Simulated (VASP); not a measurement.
# Where the states of SnSe₂ lie

SnSe₂, trigonal, space group P3̄m1 (No. 164); a = 3.820 Å and c = 6.134 Å. Calculated in VASP with the PBEsol functional (10 × 10 × 6 k-points). The cell was relaxed with PBEsol. Zero is the top of the valence band.

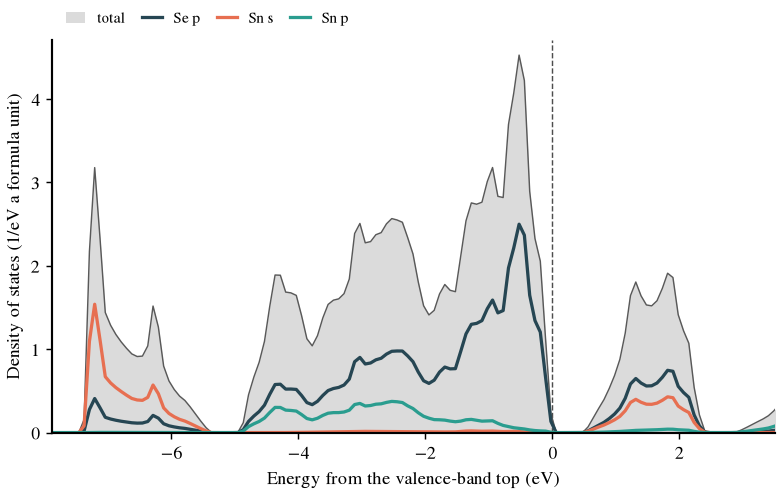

## Exercises

1. How wide is the gap?
2. Which orbitals make up the uppermost eV of the valence band?
3. And the first eV of empty states?

## Answers

1. 0.50 eV on this mesh, 0.38 eV along a band path.
2. Mostly Se p (about 55 %).
3. A mix of Se p (35 %) and Sn s (20 %).

Gaps from PBEsol tend to be too small. Shares are parts of the total, and like the curves by orbital they count only what lies inside spheres round the atoms. No spin–orbit coupling is included, which for Sn changes the states noticeably.

Run time: 26 s on 2 MPI ranks of AMD EPYC 9R45 (Zen 5), shared host (VASP, SCF and DOS, PBEsol, SnSe2, 3 atoms, k-mesh 10×10×6, cutoff 400 eV).
